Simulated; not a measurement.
# Molecular dynamics of C$_{2}$H$_{8}$BIn (part 1 of 2)

C$_{2}$H$_{8}$BIn, SMILES C[B](C)[InH2], computed with RKS BLYP/def2-SVP.

The geometry comes from this level: PBE0-D4/def2-TZVP. Figures and captions count atoms from 1; the log counts them from 0 in places.

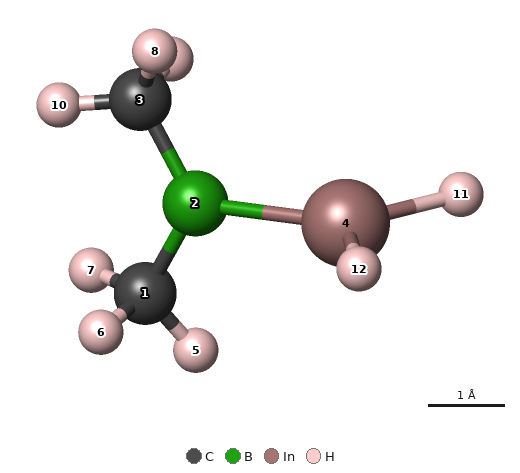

*The input geometry (ball-and-stick view, seen at an oblique angle; atoms are numbered from 1 in the order of the input). Sticks mark near contacts.*

Bond lengths as drawn: B–C 1.56 Å, B–In 2.27 Å, C–H 1.09 to 1.10 Å and H–In 1.74 Å.

## The input
```yaml
crystal:
  periodic: [false, false, false]
  atoms:
    - {symbol: C, position_ang: [0.053061, 1.370002, -0.848538]}
    - {symbol: B, position_ang: [0.055841, 0.070872, 0.021147]}
    - {symbol: C, position_ang: [1.016928, -0.011427, 1.251416]}
    - {symbol: In, position_ang: [-1.309845, -1.663096, -0.493068]}
    - {symbol: H, position_ang: [-0.217578, 1.254909, -1.899822]}
    - {symbol: H, position_ang: [-0.738138, 1.995082, -0.401709]}
    - {symbol: H, position_ang: [0.977653, 1.952634, -0.771942]}
    - {symbol: H, position_ang: [0.698319, -0.646267, 2.080352]}
    - {symbol: H, position_ang: [1.932470, -0.477939, 0.850730]}
    - {symbol: H, position_ang: [1.321169, 0.967419, 1.638067]}
    - {symbol: H, position_ang: [-0.826019, -3.026745, -1.459393]}
    - {symbol: H, position_ang: [-2.963871, -1.785435, 0.032760]}
basis:
  gaussian: {orbitals: def2-SVP}
hamiltonian: {xc: {name: BLYP}}
md: {timestep: 2 fs, n_steps: 30, ensemble: nvt_langevin, temperature: 300, initial_velocities: maxwell_boltzmann, friction: 0.01, seed: 297}
```

Launch command:
```bash
dft run in.yaml --threads 4 --pin off --events-out ev --progress --plain --max-ram 10444MiB
```

## The program's output
```
Functional definition: BLYP
  name "BLYP"
  cite "Becke, Phys. Rev. A 38, 3098 (1988) doi:10.1103/PhysRevA.38.3098"
  cite "Lee, Yang & Parr, Phys. Rev. B 37, 785 (1988) doi:10.1103/PhysRevB.37.785"
  parameter beta = 0.0042
  parameter a = 0.04918
  parameter b = 0.132
  parameter c = 0.2533
  parameter d = 0.349
  exchange = b88_x(beta = beta)
  correlation = lyp_c(a = a, b = b, c = c, d = d)
1250 factors; their error is unknown
mean field evaluation 1: about -8033.6103 eV, gradient 7.4e1 eV
mean field evaluation 2: about -7971.3115 eV, gradient 1.4e2 eV
mean field evaluation 4: about -8047.7427 eV, gradient 8.2e0 eV
mean field evaluation 8: about -8047.9875 eV, gradient 1.9e-1 eV
mean field evaluation 16: about -8047.9548 eV, gradient 2.1e-4 eV
mean field -8047.95483296 eV, -295.7568850115 hartree, gradient 2.6e-5 eV, S^2 0.000000; 0 other end points of the search recorded, 0 dependent functions left out
the calculation of the forces begins
reference -8047.95522790 eV, -295.7568995252 hartree; 23, 23 occupied and 85, 85 virtual orbitals, 1250 factors
md step     0: t =     0.00 fs  T =   275.0 K  F+E_penalty+E_count = -8047.95483296 eV  E_kin = 0.426558 eV  (27 SCF iters)
these checks for a lower state are left out or cut short: starts, cluster_reference, orbital_swaps, neighbouring_geometries, increment
1250 factors; their error is unknown
mean field -8047.84431337 eV, -295.7528234916 hartree, gradient 1.7e-5 eV, S^2 0.000000; 0 other end points of the search recorded, 0 dependent functions left out
the calculation of the forces begins
reference -8047.84470931 eV, -295.7528380422 hartree; 23, 23 occupied and 85, 85 virtual orbitals, 1250 factors
md step     1: t =     2.00 fs  T =   211.1 K  F+E_penalty+E_count = -8047.84431337 eV  E_kin = 0.327453 eV  (28 SCF iters)
[... from here on the SCF iterations and repeated set-up lines of each step are left out, up to the last step ...]
md step     2: t =     4.00 fs  T =   176.9 K  F+E_penalty+E_count = -8047.79902892 eV  E_kin = 0.274430 eV  (28 SCF iters)
md step     3: t =     6.00 fs  T =   181.0 K  F+E_penalty+E_count = -8047.76481708 eV  E_kin = 0.280729 eV  (27 SCF iters)
md step     4: t =     8.00 fs  T =   167.3 K  F+E_penalty+E_count = -8047.73576771 eV  E_kin = 0.259431 eV  (28 SCF iters)
md step     5: t =    10.00 fs  T =   229.1 K  F+E_penalty+E_count = -8047.83013242 eV  E_kin = 0.355312 eV  (29 SCF iters)
md step     6: t =    12.00 fs  T =   212.8 K  F+E_penalty+E_count = -8047.81296515 eV  E_kin = 0.330045 eV  (29 SCF iters)
md step     7: t =    14.00 fs  T =   182.4 K  F+E_penalty+E_count = -8047.79250595 eV  E_kin = 0.282999 eV  (28 SCF iters)
md step     8: t =    16.00 fs  T =   161.8 K  F+E_penalty+E_count = -8047.74417749 eV  E_kin = 0.251029 eV  (28 SCF iters)
md step     9: t =    18.00 fs  T =   148.6 K  F+E_penalty+E_count = -8047.72052563 eV  E_kin = 0.230477 eV  (28 SCF iters)
md step    10: t =    20.00 fs  T =   188.5 K  F+E_penalty+E_count = -8047.79866956 eV  E_kin = 0.292354 eV  (28 SCF iters)
md step    11: t =    22.00 fs  T =   178.0 K  F+E_penalty+E_count = -8047.71931859 eV  E_kin = 0.276125 eV  (27 SCF iters)
md step    12: t =    24.00 fs  T =   198.8 K  F+E_penalty+E_count = -8047.77833592 eV  E_kin = 0.308295 eV  (28 SCF iters)
md step    13: t =    26.00 fs  T =   189.5 K  F+E_penalty+E_count = -8047.74686131 eV  E_kin = 0.293915 eV  (27 SCF iters)
md step    14: t =    28.00 fs  T =   146.2 K  F+E_penalty+E_count = -8047.66140367 eV  E_kin = 0.226784 eV  (26 SCF iters)
md step    15: t =    30.00 fs  T =   157.4 K  F+E_penalty+E_count = -8047.69967619 eV  E_kin = 0.244206 eV  (27 SCF iters)
md step    16: t =    32.00 fs  T =   174.5 K  F+E_penalty+E_count = -8047.71945300 eV  E_kin = 0.270674 eV  (27 SCF iters)
md step    17: t =    34.00 fs  T =   198.2 K  F+E_penalty+E_count = -8047.75157246 eV  E_kin = 0.307467 eV  (28 SCF iters)
md step    18: t =    36.00 fs  T =   190.3 K  F+E_penalty+E_count = -8047.76648777 eV  E_kin = 0.295207 eV  (27 SCF iters)
md step    19: t =    38.00 fs  T =   174.5 K  F+E_penalty+E_count = -8047.74890018 eV  E_kin = 0.270723 eV  (29 SCF iters)
md step    20: t =    40.00 fs  T =   191.2 K  F+E_penalty+E_count = -8047.75644058 eV  E_kin = 0.296598 eV  (28 SCF iters)
md step    21: t =    42.00 fs  T =   198.3 K  F+E_penalty+E_count = -8047.79635087 eV  E_kin = 0.307652 eV  (27 SCF iters)
md step    22: t =    44.00 fs  T =   223.5 K  F+E_penalty+E_count = -8047.82794416 eV  E_kin = 0.346717 eV  (26 SCF iters)
md step    23: t =    46.00 fs  T =   226.9 K  F+E_penalty+E_count = -8047.84338950 eV  E_kin = 0.351925 eV  (28 SCF iters)
md step    24: t =    48.00 fs  T =   196.8 K  F+E_penalty+E_count = -8047.77507657 eV  E_kin = 0.305298 eV  (27 SCF iters)
md step    25: t =    50.00 fs  T =   188.9 K  F+E_penalty+E_count = -8047.74426064 eV  E_kin = 0.293075 eV  (28 SCF iters)
md step    26: t =    52.00 fs  T =   178.4 K  F+E_penalty+E_count = -8047.72762272 eV  E_kin = 0.276736 eV  (27 SCF iters)
md step    27: t =    54.00 fs  T =   160.0 K  F+E_penalty+E_count = -8047.69308742 eV  E_kin = 0.248128 eV  (28 SCF iters)
md step    28: t =    56.00 fs  T =   208.0 K  F+E_penalty+E_count = -8047.78267202 eV  E_kin = 0.322577 eV  (27 SCF iters)
md step    29: t =    58.00 fs  T =   192.5 K  F+E_penalty+E_count = -8047.74515814 eV  E_kin = 0.298623 eV  (28 SCF iters)
these checks for a lower state are left out or cut short: starts, cluster_reference, orbital_swaps, neighbouring_geometries, increment
1250 factors; their error is unknown
mean field -8047.76124530 eV, -295.7497707963 hartree, gradient 2.1e-5 eV, S^2 0.000000; 0 other end points of the search recorded, 0 dependent functions left out
the calculation of the forces begins
reference -8047.76164319 eV, -295.7497854185 hartree; 23, 23 occupied and 85, 85 virtual orbitals, 1250 factors
1250 factors; their error is unknown
mean field evaluation 256: about -8047.7905 eV, gradient 1.3e0 eV
mean field -8047.76124530 eV, -295.7497707963 hartree, gradient 2.1e-5 eV, S^2 0.000000; 1 other end points of the search recorded, 0 dependent functions left out
the calculation of the forces begins
reference -8047.76164319 eV, -295.7497854185 hartree; 23, 23 occupied and 85, 85 virtual orbitals, 1250 factors
md step    30: t =    60.00 fs  T =   190.5 K  F+E_penalty+E_count = -8047.76124530 eV  E_kin = 0.295495 eV  (29 SCF iters)
```

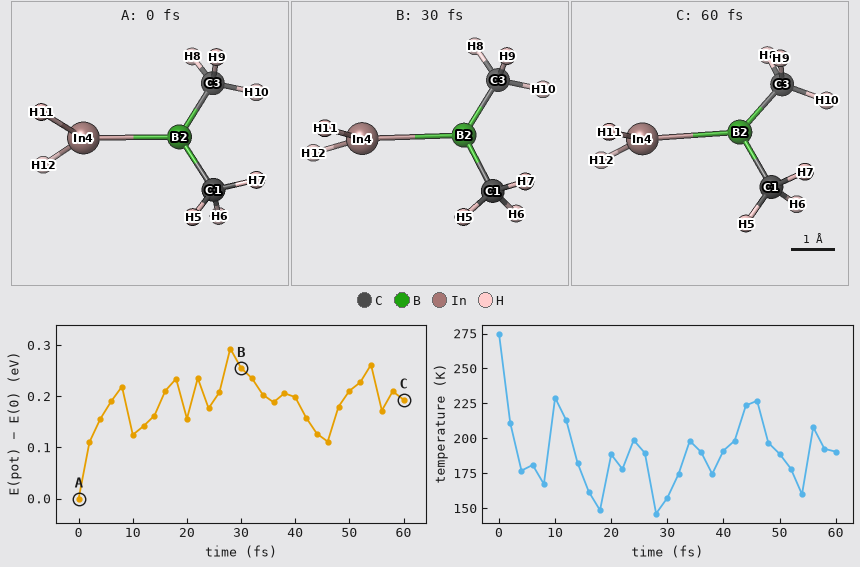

*Frames of the molecular dynamics (ball-and-stick, seen at a tilt) above the curves, on which the letters mark them.*

The trajectory kept here has 31 frames over 60 fs. The temperature starts at 275 K, ranges from 146 to 275 K and averages 191 K over the second half. The potential energy ends 0.194 eV above its first value. After an unweighted best fit of the last frame on the first, the root-mean-square displacement is 0.32 Å, and H11 has moved furthest (0.54 Å).

```
Total energy: -8047.76164319 eV, -295.7497854185 hartree
Atom 0 at    -0.023336     1.292119    -0.778186 Å, force    -0.424958     0.548994     0.264596 eV/Å
Atom 1 at     0.137512    -0.036417     0.092135 Å, force    -0.423686     0.645480    -0.440519 eV/Å
Atom 2 at     1.284192     0.081630     1.137462 Å, force    -0.425928    -0.834241     1.489428 eV/Å
Atom 3 at    -1.289579    -1.734028    -0.544811 Å, force     0.462622     0.054434    -0.077786 eV/Å
Atom 4 at    -0.751934     1.316562    -1.641899 Å, force     0.619972     0.036790     0.386644 eV/Å
Atom 5 at    -0.360356     2.096944    -0.026156 Å, force     0.239592    -0.609407    -0.665056 eV/Å
Atom 6 at     1.017652     1.614829    -1.081738 Å, force    -0.594937    -0.015573    -0.137584 eV/Å
Atom 7 at     1.130917    -0.532477     2.116461 Å, force     0.377377     0.932674    -1.202495 eV/Å
Atom 8 at     2.094431    -0.423637     0.578090 Å, force     0.529747    -0.136715     0.037349 eV/Å
Atom 9 at     1.588499     1.146807     1.324732 Å, force     0.014836    -0.499526     0.161064 eV/Å
Atom 10 at    -0.892940    -2.604232    -2.057856 Å, force    -0.144024    -0.004056     0.174098 eV/Å
Atom 11 at    -2.825866    -2.042096     0.219439 Å, force    -0.230614    -0.118853     0.010261 eV/Å
Dipole moment:     0.240627     0.250960     0.133420 e Å
```

## Trajectory as extended XYZ (Å, eV, eV/Å), 31 frames, from step=0 to step=30
```
12
Properties=species:S:1:pos:R:3:forces:R:3 step=0 time_fs=0.0 energy=-8047.95483 temperature=275.0
C     0.0531    1.3700   -0.8485    0.0365  -0.2371   0.0142
B     0.0558    0.0709    0.0211    0.0031   0.0044   0.0009
C     1.0169   -0.0114    1.2514   -0.2247  -0.0021  -0.0850
In   -1.3098   -1.6631   -0.4931    0.0340   0.0422   0.0129
H    -0.2176    1.2549   -1.8998   -0.1514  -0.0301  -0.5408
H    -0.7381    1.9951   -0.4017   -0.3697   0.3031   0.2037
H     0.9777    1.9526   -0.7719    0.4563   0.3127   0.0307
H     0.6983   -0.6463    2.0804   -0.1339  -0.3329   0.4331
H     1.9325   -0.4779    0.8507    0.4365  -0.2179  -0.1786
H     1.3212    0.9674    1.6381    0.1715   0.4849   0.2060
H    -0.8260   -3.0267   -1.4594    0.0723  -0.2812  -0.1871
H    -2.9639   -1.7854    0.0328   -0.3307  -0.0462   0.0900
12
Properties=species:S:1:pos:R:3:forces:R:3 step=1 time_fs=2.0 energy=-8047.84431 temperature=211.1
C     0.0492    1.3683   -0.8604    0.8238   0.8757   0.4434
B     0.0538    0.0863    0.0276    0.3032  -0.2496   0.0676
C     1.0233   -0.0070    1.2654    0.7415  -0.3434  -2.0497
In   -1.3118   -1.6648   -0.4938    0.0175   0.1126   0.1047
H    -0.1907    1.2352   -1.9226   -0.5254   0.1273  -0.2273
H    -0.7266    1.9973   -0.3083    0.2923  -0.1673  -0.6520
H     1.0227    1.9689   -0.8352   -0.7129  -0.3963   0.1994
H     0.7271   -0.6568    2.0407   -0.5440  -1.1393   1.5314
H     1.9758   -0.4793    0.8384   -0.5852   0.3238   0.1781
H     1.3210    0.9483    1.6520    0.3909   1.1702   0.5375
H    -0.8087   -3.0175   -1.4694    0.0528  -0.2561  -0.1797
H    -2.9613   -1.7982    0.0692   -0.2544  -0.0575   0.0466
12
Properties=species:S:1:pos:R:3:forces:R:3 step=2 time_fs=4.0 energy=-8047.79903 temperature=176.9
C     0.0458    1.3685   -0.8701    1.1014   1.0994   0.2699
B     0.0511    0.0995    0.0342    0.5003  -0.4156   0.1109
C     1.0321   -0.0027    1.2754    0.6645  -0.7801  -0.8716
In   -1.3139   -1.6664   -0.4948   -0.0113   0.1031   0.1645
H    -0.1874    1.2226   -1.9502   -0.6576   0.2648   0.3770
H    -0.7089    1.9912   -0.2423    0.5124  -0.2871  -1.1555
H     1.0456    1.9661   -0.8882   -1.1293  -0.5885   0.3769
H     0.7361   -0.7143    2.0626   -0.0547   0.0495   0.2997
H     2.0005   -0.4687    0.8361   -0.9013   0.4857   0.2940
H     1.3357    0.9697    1.6867    0.1068   0.3047   0.2750
H    -0.7843   -3.0144   -1.4792    0.0118  -0.1754  -0.1294
H    -2.9645   -1.8139    0.0968   -0.1432  -0.0606  -0.0112
12
Properties=species:S:1:pos:R:3:forces:R:3 step=3 time_fs=6.0 energy=-8047.76482 temperature=181.0
C     0.0449    1.3719   -0.8773    0.8554   0.2885  -0.0851
B     0.0493    0.1094    0.0411    0.6251  -0.5025   0.1518
C     1.0457   -0.0014    1.2832   -0.1725  -0.4905   0.7613
In   -1.3163   -1.6680   -0.4958   -0.0369   0.0437   0.2056
H    -0.2103    1.2132   -1.9600   -0.6711   0.3214   0.6620
H    -0.6754    1.9693   -0.2194    0.1413   0.0835  -1.0256
H     1.0264    1.9399   -0.9266   -0.5290  -0.1909   0.4473
H     0.7418   -0.7739    2.0996    0.3904   1.1999  -0.8559
H     1.9915   -0.4350    0.8422   -0.2684   0.1636   0.0524
H     1.3549    1.0009    1.7333   -0.2741  -0.7988  -0.1844
H    -0.7660   -3.0159   -1.4927   -0.0358  -0.0666  -0.0590
H    -2.9696   -1.8376    0.1212   -0.0244  -0.0512  -0.0704
12
Properties=species:S:1:pos:R:3:forces:R:3 step=4 time_fs=8.0 energy=-8047.73577 temperature=167.3
C     0.0459    1.3755   -0.8846   -0.0168  -1.2245  -0.2818
B     0.0495    0.1167    0.0482    0.6954  -0.5316   0.1767
C     1.0612   -0.0025    1.2913   -1.3729   0.2757   1.3569
In   -1.3188   -1.6698   -0.4964   -0.0854  -0.0079   0.2559
H    -0.2615    1.2085   -1.9432   -0.5872   0.2724   0.4274
H    -0.6439    1.9438   -0.2375   -0.5911   0.7506  -0.3322
H     0.9815    1.9077   -0.9469    0.9827   0.6829   0.3090
H     0.7597   -0.7842    2.1034    0.4158   1.2041  -0.9254
H     1.9732   -0.3901    0.8495    0.9183  -0.3988  -0.4606
H     1.3652    0.9999    1.7760   -0.3937  -1.0115  -0.3924
H    -0.7611   -3.0158   -1.5102   -0.0636   0.0146  -0.0087
H    -2.9770   -1.8706    0.1404    0.0985  -0.0260  -0.1248
12
Properties=species:S:1:pos:R:3:forces:R:3 step=5 time_fs=10.0 energy=-8047.83013 temperature=229.1
C     0.0475    1.3752   -0.8938   -0.3603  -1.6177   0.1170
B     0.0521    0.1234    0.0574    0.7319  -0.4851   0.1922
C     1.0751   -0.0008    1.3043   -1.2141   0.4886  -0.1570
In   -1.3211   -1.6711   -0.4968   -0.0829  -0.0598   0.2746
H    -0.3344    1.2059   -1.9107   -0.3796   0.1732  -0.0853
H    -0.6425    1.9476   -0.2728   -0.7650   0.9508   0.0906
H     0.9716    1.9028   -0.9584    1.3203   0.8843   0.0915
H     0.7835   -0.7415    2.0731    0.0460   0.0323   0.0804
H     1.9909   -0.3678    0.8408    0.7627  -0.3601  -0.3634
H     1.3606    0.9588    1.8022   -0.1386  -0.0990  -0.1286
H    -0.7585   -3.0103   -1.5357   -0.0860   0.0915   0.0416
H    -2.9796   -1.9096    0.1506    0.1656   0.0010  -0.1536
12
Properties=species:S:1:pos:R:3:forces:R:3 step=6 time_fs=12.0 energy=-8047.81297 temperature=212.8
C     0.0490    1.3702   -0.9016   -0.1930  -0.2778   0.6427
B     0.0567    0.1300    0.0686    0.6732  -0.4170   0.2115
C     1.0857    0.0017    1.3173    0.0164   0.5085  -2.8639
In   -1.3234   -1.6723   -0.4977   -0.0285  -0.1350   0.2436
H    -0.4128    1.2031   -1.8891    0.0619   0.1413  -0.1342
H    -0.6705    1.9959   -0.3061    0.0461   0.2776  -0.2138
H     1.0063    1.9242   -0.9709   -0.0236   0.1219  -0.0385
H     0.8047   -0.6904    2.0490   -0.5024  -1.6757   1.5428
H     2.0366   -0.3599    0.8133   -0.3955   0.0479   0.2975
H     1.3495    0.9175    1.8169    0.2694   1.1897   0.3586
H    -0.7523   -3.0013   -1.5732   -0.1260   0.1963   0.1238
H    -2.9782   -1.9481    0.1582    0.2022   0.0222  -0.1702
12
Properties=species:S:1:pos:R:3:forces:R:3 step=7 time_fs=14.0 energy=-8047.79251 temperature=182.4
C     0.0507    1.3645   -0.9058   -0.6024   0.9069   0.7858
B     0.0656    0.1359    0.0798    0.4169  -0.3993   0.1453
C     1.0952    0.0042    1.3200    0.2059  -0.1112  -2.0192
In   -1.3254   -1.6738   -0.4988    0.1106  -0.1647   0.1812
H    -0.4792    1.2125   -1.8765    0.5424   0.0640   0.0588
H    -0.7002    2.0602   -0.3443    0.8566  -0.4872  -0.4326
H     1.0326    1.9347   -0.9851   -0.7844  -0.3137  -0.1226
H     0.8071   -0.6984    2.0856   -0.0827  -0.9119   0.5279
H     2.0657   -0.3445    0.7879   -0.8989   0.1754   0.6906
H     1.3477    0.9224    1.8412    0.2372   0.9375   0.1402
H    -0.7494   -2.9877   -1.6147   -0.1600   0.2776   0.1989
H    -2.9662   -1.9796    0.1648    0.1587   0.0266  -0.1543
12
Properties=species:S:1:pos:R:3:forces:R:3 step=8 time_fs=16.0 energy=-8047.74418 temperature=161.8
C     0.0514    1.3603   -0.9074   -1.0734   1.2741   0.6255
B     0.0778    0.1399    0.0905    0.0616  -0.3854  -0.0274
C     1.1051    0.0070    1.3149   -0.4444  -0.3821   0.5204
In   -1.3266   -1.6754   -0.4996    0.2733  -0.1179   0.1511
H    -0.5269    1.2262   -1.8638    0.8458  -0.0818   0.1497
H    -0.6981    2.1083   -0.3889    1.0602  -0.7667  -0.2562
H     1.0315    1.9259   -1.0048   -0.7145  -0.3072  -0.1918
H     0.7971   -0.7499    2.1374    0.5879   0.6818  -1.1518
H     2.0585   -0.3212    0.7848   -0.4350  -0.0238   0.5401
H     1.3573    0.9550    1.8702   -0.0656  -0.2010  -0.4587
H    -0.7564   -2.9666   -1.6486   -0.1555   0.2841   0.2103
H    -2.9458   -2.0119    0.1708    0.0597   0.0260  -0.1113
12
Properties=species:S:1:pos:R:3:forces:R:3 step=9 time_fs=18.0 energy=-8047.72053 temperature=148.6
C     0.0492    1.3585   -0.9065   -1.1824   0.8241   0.4048
B     0.0889    0.1426    0.1021   -0.2392  -0.3512  -0.2694
C     1.1148    0.0093    1.3104   -1.3161   0.0182   1.7246
In   -1.3271   -1.6771   -0.5002    0.3845  -0.0155   0.1774
H    -0.5516    1.2366   -1.8472    0.8491  -0.2697  -0.0081
H    -0.6552    2.1328   -0.4366    0.6000  -0.4187   0.2471
H     1.0104    1.9057   -1.0326   -0.0927  -0.0682  -0.2631
H     0.8063   -0.7744    2.1354    0.6767   1.0468  -1.3842
H     2.0345   -0.3030    0.8026    0.6615  -0.3734  -0.0468
H     1.3658    0.9705    1.8830   -0.1939  -0.6462  -0.6749
H    -0.7714   -2.9370   -1.6762   -0.1167   0.2254   0.1584
H    -2.9269   -2.0472    0.1724   -0.0309   0.0285  -0.0658
12
Properties=species:S:1:pos:R:3:forces:R:3 step=10 time_fs=20.0 energy=-8047.79867 temperature=188.5
C     0.0436    1.3598   -0.9034   -0.4400  -0.2459   0.1479
B     0.0976    0.1446    0.1140   -0.3837  -0.3299  -0.5309
C     1.1219    0.0115    1.3115   -0.9498   0.5416   0.6485
In   -1.3276   -1.6795   -0.5017    0.4311   0.0969   0.2453
H    -0.5468    1.2428   -1.8325    0.5090  -0.4649  -0.3851
H    -0.5906    2.1397   -0.4757   -0.3843   0.6139   0.9692
H     0.9922    1.8830   -1.0696    0.5024   0.0975  -0.2743
H     0.8478   -0.7512    2.0772    0.1718   0.0739  -0.2147
H     2.0421   -0.3044    0.8178    0.7924  -0.3345  -0.2546
H     1.3722    0.9586    1.8698   -0.1013  -0.2317  -0.3942
H    -0.7892   -2.9054   -1.7017   -0.0702   0.1476   0.0807
H    -2.9142   -2.0808    0.1718   -0.0776   0.0356  -0.0378
```

Time and hardware: the run behind this (12 atoms in its input) needed 18 s of wall time on 4 threads of Intel Xeon Platinum 8581C. The host was shared, and the program was a development build.
